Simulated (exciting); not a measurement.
# Electron–core-hole interaction in the Cd L₃ spectrum of CdS (Hawleyite)

Aim: the Cd L₃ absorption edge of CdS (Hawleyite) with the electron–hole interaction treated explicitly, and what each term of the kernel does.

Calculated with exciting sodium; X-ray absorption, core-level Bethe-Salpeter equation, exchange and statically screened direct term, Tamm-Dancoff, all-electron LAPW+lo PBE.

### Step 1. Starting point

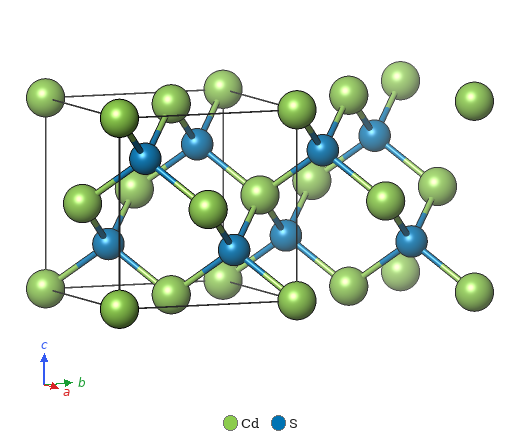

The cell as given, slightly off an axis (cadmium green, sulfur blue). 1×2×1 cells are drawn. This picture shows the conventional cell, with its axes. Bonds to atoms that aren't drawn are left out. Some periodic images of atoms are drawn too.

Structure file:

```cif
data_structure
_symmetry_space_group_name_H-M 'F-43m'
_symmetry_Int_Tables_number 216
_cell_length_a 5.8330
_cell_length_b 5.8330
_cell_length_c 5.8330
_cell_angle_alpha 90.000
_cell_angle_beta 90.000
_cell_angle_gamma 90.000
_cell_volume 198.46
loop_
_atom_site_label
_atom_site_type_symbol
_atom_site_symmetry_multiplicity
_atom_site_Wyckoff_symbol
_atom_site_fract_x
_atom_site_fract_y
_atom_site_fract_z
_atom_site_occupancy
Cd1 Cd 4 a 0.00000 0.00000 0.00000 1
S1 S 4 c 0.25000 0.25000 0.25000 1
```

Differences between curves are given as r.m.s. difference over r.m.s. height.

### Step 2. Ground state

The species files are the program's own, with muffin-tin radii set in the input.

File input.xml:

```
<input>
  <title>CdS</title>
  <structure speciespath="." autormt="false" epslat="1.0e-5">
    <crystal>
      <basevect>0.0000000000 5.5113862415 5.5113862415</basevect>
      <basevect>5.5113862415 0.0000000000 5.5113862415</basevect>
      <basevect>5.5113862415 5.5113862415 0.0000000000</basevect>
    </crystal>
    <species speciesfile="Cd.xml" rmt="2.300">
      <atom coord="0.0000000000 0.0000000000 0.0000000000"/>
    </species>
    <species speciesfile="S.xml" rmt="2.300">
      <atom coord="0.7500000000 0.7500000000 0.7500000000"/>
    </species>
  </structure>
  <groundstate do="fromscratch" xctype="GGA_PBE" ngridk="4 4 4" rgkmax="7" gmaxvr="14" nempty="8" swidth="0.001" maxscl="100" epsengy="1e-5"/>
</input>
```

Launch:

```sh
$ OMP_NUM_THREADS=1 mpirun -n 4 exciting
```

Numbers of over 12 decimals in the logs are rounded to 6 here.

The log of the run:

```text
EXCITING SODIUM started
********************************************************************************
* Ground-state run starting from atomic densities                              *
********************************************************************************
+ Starting initialization                                                      +
[... lattice and species ...]
 Spin treatment                             :    spin-unpolarised
 Number of Bravais lattice symmetries       :      48
[...]
valence-band maximum at    1      0.0000  0.0000  0.0000
     conduction-band minimum at    1      0.0000  0.0000  0.0000
+ Self-consistent loop stopped                                                 +
 STATE.OUT is written
********************************************************************************
* Groundstate module stopped                                                   *
********************************************************************************
 Total time spent (seconds)                 :        45.11
| EXCITING SODIUM stopped                                                      =
[key lines of the parts left out:]
Total energy                               :     -5995.24779640
Fermi energy                               :         0.11443965
```

The job ended after 46 s (4 MPI ranks of Arm Neoverse V2, shared host).

The mesh shows a gap of 1.11 eV. Core levels (Dirac, from the valence top):

| atom | level | energy (eV) |
| --- | --- | --- |
| Cd | 2s1/2 | -3930.3 |
| Cd | 2p1/2 | -3658.5 |
| Cd | 2p3/2 | -3466.0 |
| Cd | 3s1/2 | -728.9 |
| Cd | 3p1/2 | -620.0 |
| Cd | 3p3/2 | -585.6 |
| Cd | 3d3/2 | -393.0 |
| Cd | 3d5/2 | -386.0 |
| Cd | 4s1/2 | -101.4 |

### Step 3. A richer basis for the empty states

Each species file gets more local orbitals, built from u and its energy derivative at 0.15 Ha and u at 0.9 Ha.

input.xml is that of step 2.

File SPECIES.xml, added lines:

```
<lo l="L">  <!-- L = 0, 1, 2 -->
  <wf matchingOrder="0" trialEnergy="0.1500" searchE="false"/>
  <wf matchingOrder="1" trialEnergy="0.1500" searchE="false"/>
  <wf matchingOrder="0" trialEnergy="0.9000" searchE="false"/>
</lo>
```

Launch:

```sh
$ OMP_NUM_THREADS=1 mpirun -n 4 exciting
```

The log of the run:

```text
EXCITING SODIUM started
********************************************************************************
* Ground-state run starting from atomic densities                              *
********************************************************************************
+ Starting initialization                                                      +
[... lattice and species ...]
 Spin treatment                             :    spin-unpolarised
 Number of Bravais lattice symmetries       :      48
[...]
valence-band maximum at    1      0.0000  0.0000  0.0000
     conduction-band minimum at    1      0.0000  0.0000  0.0000
+ Self-consistent loop stopped                                                 +
 STATE.OUT is written
********************************************************************************
* Groundstate module stopped                                                   *
********************************************************************************
 Total time spent (seconds)                 :        10.64
| EXCITING SODIUM stopped                                                      =
[key lines of the parts left out:]
Total energy                               :     -5995.24846025
Fermi energy                               :         0.11492912
```

It took 12 s on 4 MPI ranks.

Against the first ground state the total energy moves by -9 meV an atom and the gap by -0.01 eV.

### Step 4. Screening, kernels and BSE for Cd atom 1

The absorber has 4 S at 2.53 Å (tetrahedral, site symmetry -43m).

Changes to input.xml since step 3:

```diff
@@ -15,3 +15,19 @@
   </structure>
-  <groundstate do="fromscratch" xctype="GGA_PBE" ngridk="4 4 4" rgkmax="7" gmaxvr="14" nempty="8" swidth="0.001" maxscl="100" epsengy="1e-5"/>
+  <groundstate do="skip" xctype="GGA_PBE" ngridk="4 4 4" rgkmax="7" gmaxvr="14" nempty="8" swidth="0.001" maxscl="100" epsengy="1e-5"/>
+  <xs xstype="BSE" ngridk="4 4 4" ngridq="4 4 4" vkloff="0.097 0.273 0.493" rgkmax="7" nempty="23" gqmax="3" lmaxapwwf="5" lmaxemat="3" broad="0.04594" tevout="true">
+    <energywindow intv="126.971 128.588" points="439"/>
+    <screening screentype="full" nempty="42"/>
+    <BSE xas="true" xasspecies="1" xasatom="1" xasedge="L3" bsetype="singlet" nstlxas="1 19"/>
+    <qpointset>
+      <qpoint>0 0 0</qpoint>
+    </qpointset>
+    <plan>
+      <doonly task="xsgeneigvec"/>
+      <doonly task="writepmatxs"/>
+      <doonly task="scrgeneigvec"/>
+      <doonly task="scrwritepmat"/>
+      <doonly task="screen"/>
+      <doonly task="scrcoulint"/>
+    </plan>
+  </xs>
 </input>
```

File input.xml for the exchange start (cutoff and plan only):

```
  gqmax="2"
  <plan>
    <doonly task="exccoulint"/>
  </plan>
```

File input.xml for the last start (plan only):

```
  <plan>
    <doonly task="bse"/>
  </plan>
```

Launch:

```sh
$ OMP_NUM_THREADS=1 mpirun -n 4 exciting
$ OMP_NUM_THREADS=1 mpirun -n 4 exciting
$ OMP_NUM_THREADS=4 exciting
```

The log of the run:

```text
| EXCITING SODIUM started for task xsgeneigvec ( 301)                          =
One-shot GS runs for BSE calculations
One-shot GS runs for k+qmt/2 grids
Info(xsgeneigvec): Generating eigenvectors for Q-point      1
Info(xsgeneigvec): Generation of eigenvectors finished
| EXCITING SODIUM started for task writepmatxs ( 320)                          =
Info(writepmatxs): Momentum matrix elements finished
| EXCITING SODIUM started for task scrgeneigvec ( 401)                         =
One-shot GS runs for BSE calculations
One-shot GS runs for k+qmt/2 grids
[...]
Info(setup_bse_block): Setting up RR part of hamiltonian
Info(setup_bse_block): Singlet spin state
Info(bse): Diagonalizing RR Hamiltonian (TDA)
Info(bse): Invoking Lapack routine ZHEEVR
      4864 eigen solutions found in the interval:
         i1=       1 i2=    4864
Info(bse): Writing excition energies and oscillator strengths to text file.
Info(makespectrum_dist): Making spectrum using formula for coupling with time reversed AR basis.
Info(makespectrum_dist): Using formalism for vanishing momentum transfer.
Info(writederived): Writing quantities derived from the macroscopic dielectric function.
Info(bselauncher): Spectrum finished for iqmt=  1
Info(bselauncher): All done for BSE type singlet
```

Wall time 7.8 min (4 MPI ranks).

Wall time by task: xsgeneigvec 2.8 s, writepmatxs 4.5 s, scrgeneigvec 1.8 s, scrwritepmat 1.5 s, screen 44 s, scrcoulint 1.9 min, exccoulint 4.1 min, bse 47 s.

The Cd L₃ spectrum of Cd atom 1 (energy from the Kohn–Sham onset, core level to the lowest empty state found on the meshes used, 3467.05 eV; the ground-state mesh sets it, and the shifted mesh has its lowest transition 0.74 eV above it; Im ε scaled to the maximum of the singlet run; cut below the end of the band set):

| E (eV) | Im ε |
| --- | --- |
| -9.0 | 0.03 |
| -8.0 | 0.03 |
| -7.0 | 0.04 |
| -6.0 | 0.04 |
| -5.0 | 0.05 |
| -4.0 | 0.06 |
| -3.0 | 0.08 |
| -2.0 | 0.12 |
| -1.0 | 0.17 |
| 0.0 | 0.29 |
| 1.0 | 0.48 |
| 2.0 | 0.70 |
| 3.0 | 0.80 |
| 4.0 | 0.79 |
| 5.0 | 0.80 |
| 6.0 | 0.81 |
| 7.0 | 0.83 |
| 8.0 | 0.92 |
| 9.0 | 0.94 |
| 10.0 | 0.97 |
| 11.0 | 0.95 |
| 12.0 | 0.91 |
| 13.0 | 0.87 |
| 14.0 | 0.86 |
| 15.0 | 0.83 |
| 16.0 | 0.83 |
| 17.0 | 0.91 |
| 18.0 | 0.98 |
| 19.0 | 0.99 |
| 20.0 | 0.99 |
| 21.0 | 0.91 |

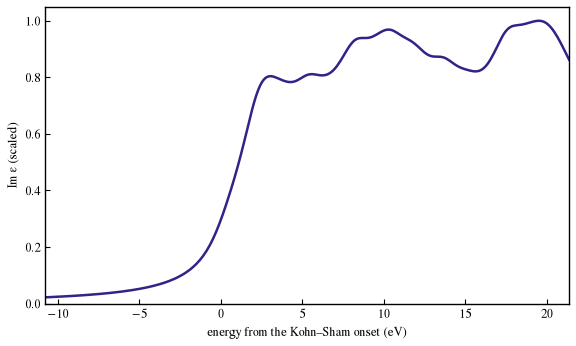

The Cd L₃ edge of Cd atom 1.

Maxima (height): 3.0 eV (0.80), 10.3 eV (0.97) and 19.5 eV (1.00).

The Hamiltonian has 4864 rows. The lowest groups of eigenvalues and the brightest ones, on the scale above (the program counts from the shifted mesh's onset, 0.74 eV higher). Core spinors bring spin-forbidden partners, so dark means forbidden by spin or by symmetry, and the shifted mesh splits states that symmetry would keep together:

| energy (eV) | states within 10 meV | relative strength |
| --- | --- | --- |
| 0.231 | 4 | 0.54 |
| 0.684 | 4 | 0.73 |
| 0.962 | 4 | 0.41 |
| 1.181 | 4 | 0.21 |
| 1.311 | 4 | 0.18 |
| 1.441 | 4 | 0.085 |
| 2.247 | 4 | 0.57 |
| 7.710 | 8 | 0.78 |
| 8.188 | 4 | 1.00 |
| 8.208 | 4 | 0.76 |
| 17.540 | 4 | 0.54 |

### Step 5. Independent particles

Changes to input.xml since step 4:

```diff
@@ -19,3 +19,3 @@
     <screening screentype="full" nempty="42"/>
-    <BSE xas="true" xasspecies="1" xasatom="1" xasedge="L3" bsetype="singlet" nstlxas="1 19"/>
+    <BSE xas="true" xasspecies="1" xasatom="1" xasedge="L3" bsetype="IP" nstlxas="1 19"/>
     <qpointset>
@@ -24,8 +24,3 @@
     <plan>
-      <doonly task="xsgeneigvec"/>
-      <doonly task="writepmatxs"/>
-      <doonly task="scrgeneigvec"/>
-      <doonly task="scrwritepmat"/>
-      <doonly task="screen"/>
-      <doonly task="scrcoulint"/>
+      <doonly task="bse"/>
     </plan>
```

Launch:

```sh
$ OMP_NUM_THREADS=4 exciting
```

The log of the run:

```text
| EXCITING SODIUM started for task bse ( 445)                                  =
Info(bselauncher): Init time:    0.440329
Info(bselauncher): Setting up and diagonalizing BSE Hamiltonian.
Info(bselauncher): Using momentum transfer vectors from list :   1 to  1
Info(bselauncher): Distributing qmt-points over   1 processes.
Info(bselauncher): BSE type: IP
Info(bselauncher): Momentum transfer list index: iqmt=  1
Info(bselauncher): Momentum transfer: vqmtl=   0.000   0.000   0.000
Info(bse): Inspecting occupations...
Info(setranges_modxs): Number of non-reduced k-points:       64
[...]
highest unoccupied state:  31
  Opening gap with a scissor of:      0.000/H      0.000/eV
Info(select_transitions): Number of participating transitions:    4864
Info(bse): Selecting transitions...
Info(bse):bsegap (eV):  3467.793960
Info(bse): IP requested, nothing much to do
Info(bse): Writing excition energies and oscillator strengths to text file.
Info(makespectrum_dist): Making spectrum using formula for coupling with time reversed AR basis.
Info(makespectrum_dist): Using formalism for vanishing momentum transfer.
Info(writederived): Writing quantities derived from the macroscopic dielectric function.
Info(bselauncher): Spectrum finished for iqmt=  1
Info(bselauncher): All done for BSE type IP
```

Elapsed: 1.5 s, on 4 threads.

Maxima (height): 12.6 eV (0.88); the curve is highest at the end of the window. The spectrum differs from the singlet run by 21 % r.m.s. Moving the earlier curve by +1.9 eV leaves 13 %. The highest maximum lies at 12.6 eV (0.88), against 19.5 eV (1.00).

### Step 6. Exchange alone

Changes to input.xml since step 5:

```diff
@@ -19,3 +19,3 @@
     <screening screentype="full" nempty="42"/>
-    <BSE xas="true" xasspecies="1" xasatom="1" xasedge="L3" bsetype="IP" nstlxas="1 19"/>
+    <BSE xas="true" xasspecies="1" xasatom="1" xasedge="L3" bsetype="RPA" nstlxas="1 19"/>
     <qpointset>
```

Launch:

```sh
$ OMP_NUM_THREADS=4 exciting
```

The log of the run:

```text
| EXCITING SODIUM started for task bse ( 445)                                  =
Info(bselauncher): Init time:    0.437681
Info(bselauncher): Setting up and diagonalizing BSE Hamiltonian.
Info(bselauncher): Using momentum transfer vectors from list :   1 to  1
Info(bselauncher): Distributing qmt-points over   1 processes.
Info(bselauncher): BSE type: RPA
Info(bselauncher): Momentum transfer list index: iqmt=  1
Info(bselauncher): Momentum transfer: vqmtl=   0.000   0.000   0.000
Info(bse): Inspecting occupations...
Info(setranges_modxs): Number of non-reduced k-points:       64
[...]
Info(setup_bse_block): Setting up RR part of hamiltonian
Info(setup_bse_block): Using RPA approximation
Info(bse): Diagonalizing RR Hamiltonian (TDA)
Info(bse): Invoking Lapack routine ZHEEVR
      4864 eigen solutions found in the interval:
         i1=       1 i2=    4864
Info(bse): Writing excition energies and oscillator strengths to text file.
Info(makespectrum_dist): Making spectrum using formula for coupling with time reversed AR basis.
Info(makespectrum_dist): Using formalism for vanishing momentum transfer.
Info(writederived): Writing quantities derived from the macroscopic dielectric function.
Info(bselauncher): Spectrum finished for iqmt=  1
Info(bselauncher): All done for BSE type RPA
```

Run time: 64 s. Hardware: 4 threads.

Maxima (height): 12.6 eV (0.88); the curve is highest at the end of the window. The spectrum is that of the independent-particle run within 1 %.

### Step 7. Coarser mesh

Changed against the first singlet run: k mesh from 4×4×4 to 2×2×2.

Changes to input.xml since step 6:

```diff
@@ -16,6 +16,6 @@
   <groundstate do="skip" xctype="GGA_PBE" ngridk="4 4 4" rgkmax="7" gmaxvr="14" nempty="8" swidth="0.001" maxscl="100" epsengy="1e-5"/>
-  <xs xstype="BSE" ngridk="4 4 4" ngridq="4 4 4" vkloff="0.097 0.273 0.493" rgkmax="7" nempty="23" gqmax="3" lmaxapwwf="5" lmaxemat="3" broad="0.04594" tevout="true">
+  <xs xstype="BSE" ngridk="2 2 2" ngridq="2 2 2" vkloff="0.097 0.273 0.493" rgkmax="7" nempty="23" gqmax="3" lmaxapwwf="5" lmaxemat="3" broad="0.04594" tevout="true">
     <energywindow intv="126.971 128.588" points="439"/>
     <screening screentype="full" nempty="42"/>
-    <BSE xas="true" xasspecies="1" xasatom="1" xasedge="L3" bsetype="RPA" nstlxas="1 19"/>
+    <BSE xas="true" xasspecies="1" xasatom="1" xasedge="L3" bsetype="singlet" nstlxas="1 19"/>
     <qpointset>
@@ -24,3 +24,8 @@
     <plan>
-      <doonly task="bse"/>
+      <doonly task="xsgeneigvec"/>
+      <doonly task="writepmatxs"/>
+      <doonly task="scrgeneigvec"/>
+      <doonly task="scrwritepmat"/>
+      <doonly task="screen"/>
+      <doonly task="scrcoulint"/>
     </plan>
```

File input.xml for the exchange start (cutoff and plan only):

```
  gqmax="2"
  <plan>
    <doonly task="exccoulint"/>
  </plan>
```

File input.xml for the last start (plan only):

```
  <plan>
    <doonly task="bse"/>
  </plan>
```

Launch:

```sh
$ OMP_NUM_THREADS=1 mpirun -n 4 exciting
$ OMP_NUM_THREADS=1 mpirun -n 4 exciting
$ OMP_NUM_THREADS=4 exciting
```

The log of the run:

```text
| EXCITING SODIUM started for task xsgeneigvec ( 301)                          =
One-shot GS runs for BSE calculations
One-shot GS runs for k+qmt/2 grids
Info(xsgeneigvec): Generating eigenvectors for Q-point      1
Info(xsgeneigvec): Generation of eigenvectors finished
| EXCITING SODIUM started for task writepmatxs ( 320)                          =
Info(writepmatxs): Momentum matrix elements finished
| EXCITING SODIUM started for task scrgeneigvec ( 401)                         =
One-shot GS runs for BSE calculations
One-shot GS runs for k+qmt/2 grids
[...]
Info(setup_bse_block): Setting up RR part of hamiltonian
Info(setup_bse_block): Singlet spin state
Info(bse): Diagonalizing RR Hamiltonian (TDA)
Info(bse): Invoking Lapack routine ZHEEVR
       608 eigen solutions found in the interval:
         i1=       1 i2=     608
Info(bse): Writing excition energies and oscillator strengths to text file.
Info(makespectrum_dist): Making spectrum using formula for coupling with time reversed AR basis.
Info(makespectrum_dist): Using formalism for vanishing momentum transfer.
Info(writederived): Writing quantities derived from the macroscopic dielectric function.
Info(bselauncher): Spectrum finished for iqmt=  1
Info(bselauncher): All done for BSE type singlet
```

Elapsed: 50 s, on 4 MPI ranks.

These settings are cheaper. The spectrum differs from the singlet run by 4 % r.m.s. The highest maximum lies at 19.9 eV (1.07), against 19.5 eV (1.00). The first bright state moves from 0.23 to 0.42 eV. The lowest bare transition of this run lies at 1.76 eV, against 0.74. A coarse mesh samples few band energies, and it inflates the long-range part of the attraction.

| E (eV) | first run | this run |
| --- | --- | --- |
| -9.0 | 0.03 | 0.03 |
| -8.0 | 0.03 | 0.03 |
| -7.0 | 0.04 | 0.04 |
| -6.0 | 0.04 | 0.04 |
| -5.0 | 0.05 | 0.05 |
| -4.0 | 0.06 | 0.07 |
| -3.0 | 0.08 | 0.09 |
| -2.0 | 0.12 | 0.12 |
| -1.0 | 0.17 | 0.18 |
| 0.0 | 0.29 | 0.31 |
| 1.0 | 0.48 | 0.48 |
| 2.0 | 0.70 | 0.70 |
| 3.0 | 0.80 | 0.78 |
| 4.0 | 0.79 | 0.76 |
| 5.0 | 0.80 | 0.81 |
| 6.0 | 0.81 | 0.85 |
| 7.0 | 0.83 | 0.87 |
| 8.0 | 0.92 | 0.94 |
| 9.0 | 0.94 | 0.94 |
| 10.0 | 0.97 | 0.93 |
| 11.0 | 0.95 | 0.91 |
| 12.0 | 0.91 | 0.91 |
| 13.0 | 0.87 | 0.87 |
| 14.0 | 0.86 | 0.84 |
| 15.0 | 0.83 | 0.84 |
| 16.0 | 0.83 | 0.87 |
| 17.0 | 0.91 | 0.93 |
| 18.0 | 0.98 | 0.99 |
| 19.0 | 0.99 | 1.05 |
| 20.0 | 0.99 | 1.07 |
| 21.0 | 0.91 | 0.95 |

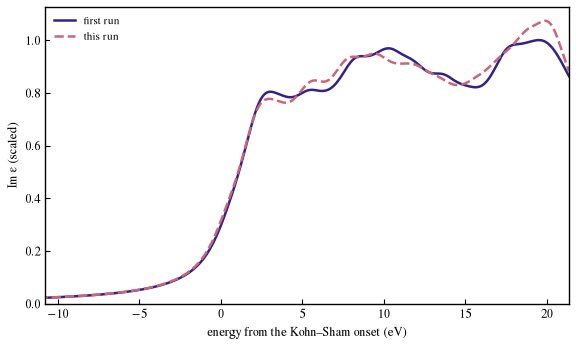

This run beside the first singlet run.

### Step 8. From independent particles to the full kernel

| level | curve passes 0.15 (eV) | highest maximum (eV) | its height |
| --- | --- | --- | --- |
| IP | 0.6 | 12.6 | 0.88 |
| RPA | 0.6 | 12.6 | 0.88 |
| singlet | -1.3 | 19.5 | 1.00 |

| E (eV) | IP | RPA | singlet |
| --- | --- | --- | --- |
| -9.0 | 0.02 | 0.02 | 0.03 |
| -8.0 | 0.02 | 0.02 | 0.03 |
| -7.0 | 0.03 | 0.03 | 0.04 |
| -6.0 | 0.03 | 0.03 | 0.04 |
| -5.0 | 0.03 | 0.03 | 0.05 |
| -4.0 | 0.04 | 0.04 | 0.06 |
| -3.0 | 0.05 | 0.05 | 0.08 |
| -2.0 | 0.06 | 0.06 | 0.12 |
| -1.0 | 0.08 | 0.08 | 0.17 |
| 0.0 | 0.12 | 0.12 | 0.29 |
| 1.0 | 0.18 | 0.18 | 0.48 |
| 2.0 | 0.31 | 0.31 | 0.70 |
| 3.0 | 0.48 | 0.48 | 0.80 |
| 4.0 | 0.59 | 0.59 | 0.79 |
| 5.0 | 0.63 | 0.63 | 0.80 |
| 6.0 | 0.66 | 0.66 | 0.81 |
| 7.0 | 0.67 | 0.67 | 0.83 |
| 8.0 | 0.70 | 0.70 | 0.92 |
| 9.0 | 0.78 | 0.78 | 0.94 |
| 10.0 | 0.82 | 0.82 | 0.97 |
| 11.0 | 0.87 | 0.87 | 0.95 |
| 12.0 | 0.88 | 0.88 | 0.91 |
| 13.0 | 0.88 | 0.88 | 0.87 |
| 14.0 | 0.88 | 0.88 | 0.86 |
| 15.0 | 0.86 | 0.86 | 0.83 |
| 16.0 | 0.83 | 0.83 | 0.83 |
| 17.0 | 0.85 | 0.85 | 0.91 |
| 18.0 | 0.96 | 0.96 | 0.98 |
| 19.0 | 1.05 | 1.05 | 0.99 |
| 20.0 | 1.14 | 1.14 | 0.99 |
| 21.0 | 1.22 | 1.22 | 0.91 |

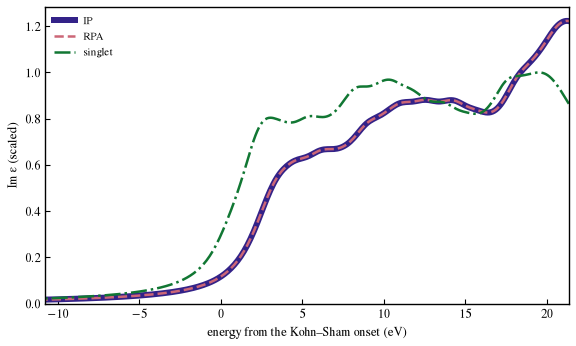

The spectrum at each level.

### Step 9. Results

| Property | Result |
| --- | --- |
| absorber and edge | Cd L₃, atom 1 |
| surroundings | 4 S at 2.53 Å (tetrahedral, site symmetry -43m) |
| first bright state | 0.23 eV from the Kohn–Sham onset, on this mesh |
| highest maximum | 19.5 eV |
| cost of the BSE run | 7.8 min on 4 MPI ranks of Arm Neoverse V2, shared host; the last task ran on as many threads |

In words: Is a core exciton bound? Undecided on this mesh: the first bright state (over 5 % of the brightest) lies at 0.23 eV from the Kohn–Sham onset and at -0.51 eV from the lowest bare transition of its own mesh. Exchange alone changes the independent-particle spectrum by 0.0 % r.m.s. A mesh of 64 points doesn't converge binding energies, and fine structure above the first lines is partly noise of the mesh. Exchange and the short-range direct term aren't converged in the kernel cutoff. The zero comes from the unshifted 4×4×4 ground-state mesh; it is exact only where the band minimum lies on that mesh. The conduction states carry no spin here, so the exchange coupling to the spinor core hole is only partly held. This core level is treated alone, with no coupling to its spin–orbit partner. The Kohn–Sham onset, 3467 eV, is no photon energy (tabulated edge of the element: 3538 eV): the scale needs a rigid shift. Bands and screening come from semilocal DFT, whose small gap overscreens. Vibrations and energy-dependent lifetimes are left out. The structure is a published determination, not relaxed.

[Banner, clock and machine lines of the logs are left out without a mark of their own.]

[Logs are printed without paths, hosts, clocks, repeated set-up lines and the standing remarks that a program may print on its own settings, such as how far it seeks lower states.]

[Hosts, paths, dates, database ids (printed as entryN), source tags and the programs' standing remarks are cut or masked in the printed files.]
